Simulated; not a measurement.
# AgCl and AgBr side by side

AgCl and AgBr in one structure type (Fm3̄m), both calculated with the r²SCAN functional. They differ in one element alone, Cl and Br, which stand in one column of the periodic table. Each panel has its zero at its own valence-band top.

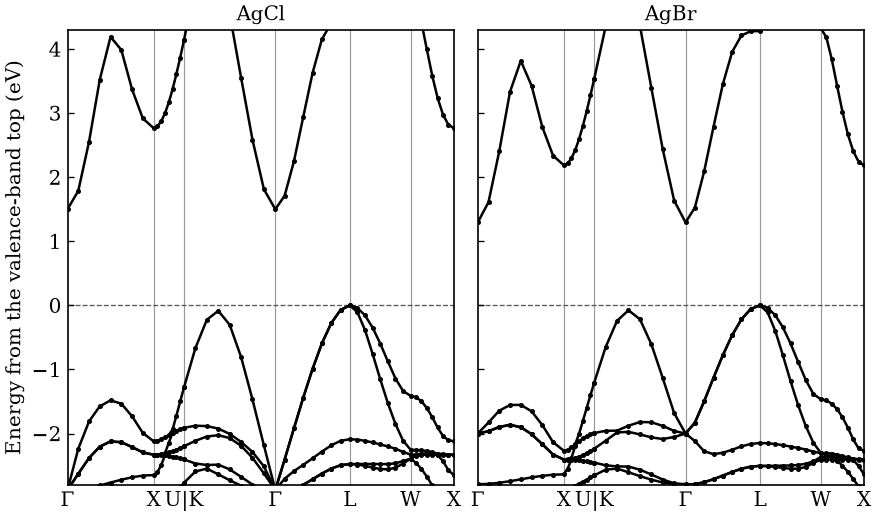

```
compound  a (Å)  gap on the path (eV)      kind  valence top  conduction bottom
    AgCl   5.35                  1.50  indirect            L                  Γ
    AgBr   5.74                  1.29  indirect            L                  Γ
```

From AgCl to AgBr the gap falls, from 1.50 to 1.29 eV. Both gaps are indirect on this path. Spin–orbit coupling is left out, which matters most for the heaviest of them.

Measured cost of the runs behind these results (r2SCAN, 2 atoms, cutoff 500 eV), on shared hosts:

| run | formula | k-mesh | dense mesh | hardware | wall time |
| --- | --- | --- | --- | --- | --- |
| SCF | AgCl | 8×8×8 | – | 2 threads of Arm Neoverse V2 | 1.6 s |
| SCF, dense-mesh levels and bands, from a saved state | AgCl | 8×8×8 | 18×18×18 | 2 threads of Arm Neoverse V2 | 4.8 s |
| SCF | AgBr | 10×10×10 | – | 4 threads of Arm Neoverse V1 | 1.9 s |
| SCF, dense-mesh levels and bands, from a saved state | AgBr | 10×10×10 | 14×14×14 | 4 threads of Arm Neoverse V1 | 3.4 s |
